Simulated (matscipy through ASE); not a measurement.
System: C, space group P6_3/mmc (No. 194).

Structure:
```yaml
crystal:
  lattice:
    - [2.52210, 0.00000, 0.00000]
    - [-1.26105, 2.18420, 0.00000]
    - [0.00000, 0.00000, 8.23710]
  atoms:
    - { symbol: C, position: [0.66667, 0.33333, 0.84375] }
    - { symbol: C, position: [0.33333, 0.66667, 0.34375] }
    - { symbol: C, position: [0.66667, 0.33333, 0.65625] }
    - { symbol: C, position: [0.33333, 0.66667, 0.15625] }
    - { symbol: C, position: [0.00000, 0.00000, 0.90625] }
    - { symbol: C, position: [0.00000, 0.00000, 0.40625] }
    - { symbol: C, position: [0.00000, 0.00000, 0.59375] }
    - { symbol: C, position: [0.00000, 0.00000, 0.09375] }
```

Calculation (matscipy through ASE ASE 3.29.0, matscipy 1.3.0): interatomic potential or force field; energies at scaled volumes of the given cell, shape and fractions fixed unless a setting frees them, counted from the fit's minimum, third-order Birch-Murnaghan fit.

method Tersoff-Brenner; potentials Erhart_PRB_71_035211_SiC.

What does the calculation give for the energy against volume? The volume takes the values 5.3317, 5.4452, 5.5586, 5.6720, 5.7855, 5.8989, 6.0124 Å³/atom.

A third-order Birch–Murnaghan fit gives V0 = 5.67 Å³/atom, B0 = 446 GPa and B′ = 4.2. The energy is 30.64 meV/atom at volume 5.3317 Å³/atom and 26.46 meV/atom at 6.0124 Å³/atom; the lowest computed point is at volume 5.6720 Å³/atom (0.00 meV/atom), in a single well.

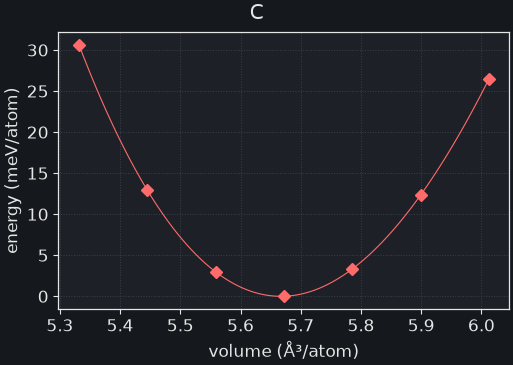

Keep in mind: shape and atomic fractions are frozen while scaling, which makes layered, chain and framework solids too stiff.

Time and hardware: the calculation behind this needed 1.6 s on one thread of Arm Neoverse N1. The host was shared with other jobs, which can slow a run.
